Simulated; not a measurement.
**Single-point calculation, with input and output: P16F (part 1 of 2)**

System: P16F (slab, 17 atoms in the cell).
Method: DFT PBE+D3(BJ), scalar-relativistic, plane waves, PAW, no spin polarisation.

The structure derives from an entry of the Crystallography Open Database. It belongs to a series of runs on one base structure; here: F lifted by +1.20 A from its best place. Figures and captions count atoms from 1; the log counts them from 0 in places.

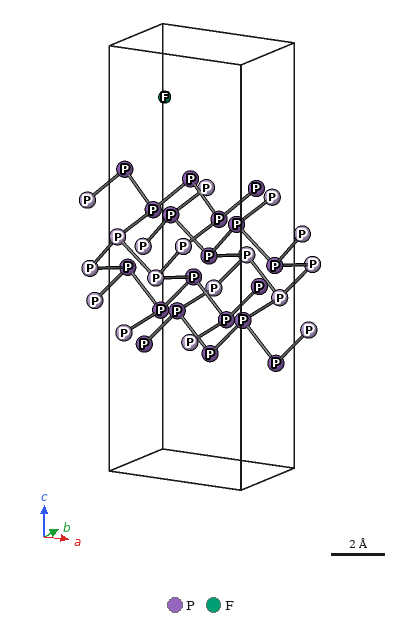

Fig. 1: The structure as given in the input (ball-and-stick view of the cell of the calculation, with the vacuum cut short, seen slightly off an axis; neighbours outside the cell are drawn fainter).

**Input file**
```yaml
crystal:
  lattice:
    - [6.6450484625, 0.0, 0.0]
    - [-1.6612621156, 5.0957603527, 0.0]
    - [0.0, 0.0, 26.734506721]
  atoms:
    - { symbol: P, position: [0.4468098299, 0.7872393196, 0.317941157] }
    - { symbol: P, position: [0.9468098299, 0.7872393196, 0.317941157] }
    - { symbol: P, position: [0.1968098299, 0.7872393196, 0.3734579102] }
    - { symbol: P, position: [0.6968098299, 0.7872393196, 0.3734579102] }
    - { symbol: P, position: [0.3031901701, 0.2127606804, 0.3958715733] }
    - { symbol: P, position: [0.8031901701, 0.2127606804, 0.3958715733] }
    - { symbol: P, position: [0.0531901701, 0.2127606804, 0.4513883264] }
    - { symbol: P, position: [0.5531901701, 0.2127606804, 0.4513883264] }
    - { symbol: P, position: [0.4435563462, 0.7738938339, 0.4608262082] }
    - { symbol: P, position: [0.9435563462, 0.7738938339, 0.4608262082] }
    - { symbol: P, position: [0.1782050437, 0.712338229, 0.5153751434] }
    - { symbol: P, position: [0.6782050437, 0.712338229, 0.5153751434] }
    - { symbol: P, position: [0.2819290759, 0.1260341662, 0.5445692564] }
    - { symbol: P, position: [0.7819290759, 0.1260341662, 0.5445692564] }
    - { symbol: P, position: [0.0448537468, 0.177734491, 0.5952537821] }
    - { symbol: P, position: [0.5448537468, 0.177734491, 0.5952537821] }
    - { symbol: F, position: [0.0448537468, 0.927734491, 0.6762870151] }
basis:
  ecutwfc: 420
kpoints:
  mp_grid: { grid: [5, 6, 1] }
hamiltonian:
  xc: pbe
  dispersion: d3bj
scf:
  occupations: { method: gaussian, width: 0.1 }
output:
  forces: true
  stress: true
  eigenvalues: true
  write_density: true
  write_potential: true
  elf: true
  volumetric_format: npy
efield:
  axis: 3
  dipole_correction: true
  ramp_width: 0.04
```

Machine: 2 threads of Arm Neoverse V2, 24 GiB of memory available, shared host.

Launched with:
```bash
dft run input.yaml --threads 2 --pin off --max-ram 5120MiB --backend cpu --events-out ev --progress --plain --runs-dir out
```

**Output**
```
Engine: dft, aarch64-unknown-linux-gnu
Pseudopotentials: kind: paw
Pseudopotential: P, paw, valence charge 5, recommended cutoff 420 eV (normal), P.paw
Pseudopotential: F, paw, valence charge 7, recommended cutoff 420 eV (normal), F.paw
Functional definition: PBE
  parameter kappa = 0.804
  parameter beta = 0.06672455060314922
  exchange = pbe_x(kappa = kappa, mu = beta*pi^2/3)
  correlation = pbe_c(beta = beta)
Crystal: 17 atoms, lattice volume = 905.272 Å³
Basis set: ecut = 420 eV, 17635 PW (Γ), exchange–correlation on 90×72×360 points (8 copies of the dense FFT grid, shifted against one another)
Bands: 61, of which v1, the nominal top of the filled ones, is band 44 counted from 1 (43 counted from 0)
Symmetry: 1 space group operations
Space group: P1 (ITA 1), of the structure as read, at distance tolerance 9.7e-5 Å
k-points: 16 of 30 (time reversal used)
Non-local potential: P, projectors of the file, l = 0: 2, l = 1: 2, l = 2: 2
Non-local potential: F, projectors of the file, l = 0: 2, l = 1: 2, l = 2: 1
PAW form: soft (Blöchl's): semilocal exchange-correlation on the pseudo side does not see the compensation charge
PAW one-centre angular grid: P, 110 points (default); XC on 64 Gauss nodes
PAW one-centre angular grid: F, 110 points (default); XC on 64 Gauss nodes
Initial density: superposition of atomic densities (neutral atoms: chi_scale 0, normalization atom), corrected by the library's trained network
Initial wavefunctions: pseudopotential atomic-orbital guess
Functional: x = pbe(κ = 0.804, μ = 0.2195149727645171), c = pbe(β = 0.06672455060314922)
SCF iter   1: F=—  HF=-12898.471821 eV  |F-HF|=—  |Δ(HF+E_count)|=         —  Δρ=5.00e-3  dr2=7.44e-1  ethr=1.77e-3  p=-0.579 e·Å  D=-1.16e-1 V/Å  ΔV_dip=3.09 eV  dr2_dipole=6.93e-2  V_vac-E_F(+/−)=8.65/5.56 eV  ⟨swp⟩=10.2  Hψ=6364  notcnv=0  defer=7
efield: sawtooth ramp at fractional position 0.9771 (placed from the atoms, in the widest stretch of the axis that holds none; the zero of the levels goes with the place), width 0.0400; the density the first Hamiltonian is built on has a dipole p = -0.579 e·Å; the dipole correction subtracts the counter field D = -1.16e-1 V/Å, which shifts the + side's vacuum level by +3.09 eV against the − side's; the planar-averaged density in the ramp window peaks in size at 2.0e-6 e/Å³
preconditioner: auto → LDOS  [metal: Δε(μ)=0.022 eV  Ē_g=8.399 eV  σ=0.100 eV  W_gap=0.12  n_scr=90 (ndim 8)  ℏωp=11.4 eV  f_vac=0.591  D(μ)=9.16/eV (n_scr^D=40)  β→1.0]
SCF iter   2: F=—  HF=-12898.383972 eV  |F-HF|=—  |Δ(HF+E_count)|=   8.78e-2  Δρ=3.99e-3  dr2=1.90e-1  ethr=8.56e-4  p=-0.581 e·Å  D=-1.16e-1 V/Å  ΔV_dip=3.11 eV  dr2_dipole=2.45e-2  V_vac-E_F(+/−)=8.34/5.23 eV  ⟨swp⟩=3.2  Hψ=1741  notcnv=0  defer=140
SCF iter   3: F=—  HF=-12898.372950 eV  |F-HF|=—  |Δ(HF+E_count)|=   1.10e-2  Δρ=2.07e-3  dr2=9.05e-2  ethr=2.18e-4  p=-0.587 e·Å  D=-1.17e-1 V/Å  ΔV_dip=3.14 eV  dr2_dipole=5.23e-3  V_vac-E_F(+/−)=8.42/5.28 eV  ⟨swp⟩=2.0  Hψ=1583  notcnv=0  defer=140
SCF iter   4: F=—  HF=-12898.367610 eV  |F-HF|=—  |Δ(HF+E_count)|=   5.34e-3  Δρ=9.29e-4  dr2=2.96e-2  ethr=1.04e-4  p=-0.587 e·Å  D=-1.17e-1 V/Å  ΔV_dip=3.14 eV  dr2_dipole=2.50e-3  V_vac-E_F(+/−)=8.40/5.26 eV  ⟨swp⟩=2.2  Hψ=1347  notcnv=0  defer=134
SCF iter   5: F=—  HF=-12898.363975 eV  |F-HF|=—  |Δ(HF+E_count)|=   3.64e-3  Δρ=3.94e-4  dr2=4.66e-3  ethr=3.41e-5  p=-0.588 e·Å  D=-1.18e-1 V/Å  ΔV_dip=3.14 eV  dr2_dipole=3.84e-4  V_vac-E_F(+/−)=8.38/5.24 eV  ⟨swp⟩=2.6  Hψ=1359  notcnv=0  defer=134
SCF iter   6: F=—  HF=-12898.363589 eV  |F-HF|=—  |Δ(HF+E_count)|=   3.86e-4  Δρ=1.80e-4  dr2=4.86e-4  ethr=5.36e-6  p=-0.588 e·Å  D=-1.18e-1 V/Å  ΔV_dip=3.14 eV  dr2_dipole=9.54e-7  V_vac-E_F(+/−)=8.38/5.24 eV  ⟨swp⟩=2.6  Hψ=1444  notcnv=0  defer=134
SCF iter   7: F=—  HF=-12898.363637 eV  |F-HF|=—  |Δ(HF+E_count)|=   4.80e-5  Δρ=4.85e-5  dr2=2.68e-5  ethr=5.59e-7  p=-0.588 e·Å  D=-1.17e-1 V/Å  ΔV_dip=3.14 eV  dr2_dipole=7.59e-8  V_vac-E_F(+/−)=8.39/5.25 eV  ⟨swp⟩=2.6  Hψ=1439  notcnv=0  defer=130
SCF iter   8: F=—  HF=-12898.363717 eV  |F-HF|=—  |Δ(HF+E_count)|=   8.04e-5  Δρ=1.46e-5  dr2=2.64e-6  ethr=3.08e-8  p=-0.588 e·Å  D=-1.18e-1 V/Å  ΔV_dip=3.14 eV  dr2_dipole=3.95e-9  V_vac-E_F(+/−)=8.39/5.25 eV  ⟨swp⟩=2.4  Hψ=1683  notcnv=0  defer=69
SCF iter   9: F=—  HF=-12898.363728 eV  |F-HF|=—  |Δ(HF+E_count)|=   1.14e-5  Δρ=4.70e-6  dr2=4.32e-7  ethr=3.03e-9  p=-0.588 e·Å  D=-1.17e-1 V/Å  ΔV_dip=3.14 eV  dr2_dipole=1.06e-9  V_vac-E_F(+/−)=8.39/5.25 eV  ⟨swp⟩=2.2  Hψ=1582  notcnv=0  defer=69
SCF iter  10: F=-12898.363729 eV  HF=-12898.363728 eV  |F-HF|=4.03e-7  |Δ(HF+E_count)|=   1.09e-7  Δρ=1.99e-6  dr2=8.97e-8  ethr=1.15e-10  p=-0.588 e·Å  D=-1.17e-1 V/Å  ΔV_dip=3.14 eV  dr2_dipole=1.58e-9  V_vac-E_F(+/−)=8.39/5.25 eV  ⟨swp⟩=21.5  Hψ=10304  notcnv=0
SCF 1 converged in 10 iterations: F = -12898.363729 eV  dr2 = 8.97e-8
  greatest PAW one-centre occupation: 0.934 electrons in one spin orbital (limit 2), on the F atom at site 16 (counted from 0), in its partial waves of l = 0
```

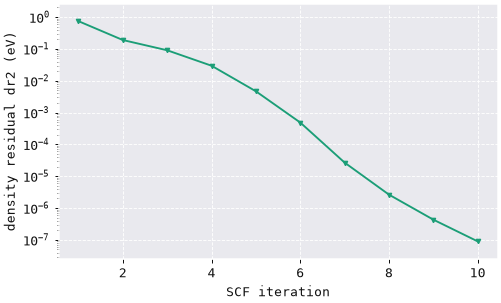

Fig. 2: Convergence of the self-consistent field: density residual dr2 against the SCF iteration. The residual falls at every step.

```
WARN: The output density's exchange-correlation potential varies sharply where the density is thin. Do not read a vacuum level from v_tot or v_xc, or from such a field of the output density. On a cell that repeats whose density bears no net charge and no dipole along the vacuum's axis use v_es (v_loc + v_h of the components); under efield.dipole_correction with no amplitude use v_es + v_field, which holds any external_charges[].barrier, or the levels of the report's work_function block, which leave it out; under a non-zero efield.amplitude the vacuum is tilted and has no level; on a cell that repeats and bears such a dipole with no correction it is tilted too, and efield.dipole_correction with no amplitude gives each side of its ramp a level where efield: is served; in a cell that repeats whose density bears a net charge (total_charge, or a fill off its count) it is curved and has none; of a slab under crystal.periodic whose density bears no net charge use v_es, which has a level on each side, short of where the two are joined; of another it falls or rises all the way out and has none; of a slab beside external_charges read slab_vacuum_level instead, which it has where they leave it neutral. The grid or the basis barely resolves most such structure, and the values can differ between equally converged runs; as a rule a tighter scf.convergence.dr2_threshold does not remove it. Where the density itself ripples (under the LDA too) a higher basis.ecutwfc lessens it. The files hold the spikes' plane waves up to the density's cutoff. Files: v_tot_of_output_density and the like, and their columns of v_z.tsv (output.write_potential); v_xc_of_output_density and the like, and their columns of v_comp_z.tsv (output.write_potential_components). Measured: with its Gaussian average of σ = 0.25 Å subtracted twice, the exchange-correlation potential is over 0.1 eV at 868 of the grid points where the equally averaged density (valence and model cores) is under 1e-3 e/Å³, and 0.602 eV at the most among them, at an averaged density of 9.7e-4 e/Å³. The input density's (outcome.potential() and, of a run that writes arrays, v_tot and v_xc) is over 0.1 eV, so measured, at 2879 points of its own thin density, 0.601 eV at the most. See output.write_potential in the manual, Limitations
SCF converged after 10 iterations
Free energy (F): -12898.363729 eV
Harris-Foulkes:  -12898.363728 eV  (|F-HF|=4.03e-7)
Internal energy: -12898.319791 eV  (E = F + TS)
E sigma→0 (E₀):  -12898.341760 eV
Entropy (-TS):   -0.043937 eV (-2.585 meV/atom)
Fermi energy:    -2.096265 eV
Dipole field:    D = -0.117522 V/Å  (p = -0.587943 e·Å, saw-weighted, corrected)
Work function:   Φ+ = 8.3888 eV   Φ− = 5.2469 eV
Levels:          The Fermi level and band energies are counted from a zero that moves with the ramp; work functions are not
--- Per-component energies (eV) ---
  E_band       = -719.146607
  E_kinetic    = 1316.996351
  E_local      = -39419.223772  (includes V_loc(G=0)·N_el)
  E_nonlocal   = 614.869929
  E_hartree    = 19011.073118
  E_xc         = -1054.956533
  E_vxc        = -1062.997715  (∫ρ·V_xc dr)
  E_paw        = -9308.267877  (= ΣΔE_a)
  E_vpaw       = -184.805333  (= ΣTr[D̂ρ^β])
  E_aug_tail   = 0.002062  (compensation charges beyond the density's cutoff)
  E_efield     = 0.034548  (sawtooth field / dipole correction)
  E_vefield    = -6.114389  (∫n·V_field dr)
  E_ewald      = 15946.032510
  E_disp       = -4.880128  (pairwise vdW)
  E_smearing   = -0.043937  (= −TS)
  E_closure    = -0.000000  (closes the sum)
  Σ components = -12898.363729   (vs F -12898.363729, Δ=0.00e0)
--- Forces (eV/Å), atoms counted from 1 ---
  atom   1  P      0.00110781    -0.14698644     1.10066609
  atom   2  P      0.00133031    -0.11837176     1.11687424
  atom   3  P      0.01432731     0.36055666    -1.15090684
  atom   4  P     -0.01317466     0.33442678    -1.17295223
  atom   5  P     -0.03862175     0.23559509    -0.32704567
  atom   6  P      0.02557699     0.19961472    -0.32447958
  atom   7  P      0.02304448    -0.53213808     0.16776114
  atom   8  P      0.00745489    -0.57660399     0.19466886
  atom   9  P     -0.02082731     0.04836500     0.04136352
  atom  10  P      0.02584990     0.08889076    -0.01532354
  atom  11  P      0.02220024    -0.00143452     0.05243493
  atom  12  P     -0.03550611     0.09127209     0.03969874
  atom  13  P      0.13150424    -0.28210226    -0.12738622
  atom  14  P     -0.15914812    -0.37445804    -0.08410719
  atom  15  P      0.38785207    -0.17340253     2.18188018
  atom  16  P     -0.05850936     0.05811013     0.37149770
  atom  17  F     -0.31446421     0.78866062    -2.06461097
  max |Σ_I F_I| component: 3.31e-5 eV/Å
```

The PBE+D3(BJ) single point behind this (17 atoms in its input) took 66 s on 2 threads of Arm Neoverse V2. The machine was shared, so the time is rough. The program was a development build.
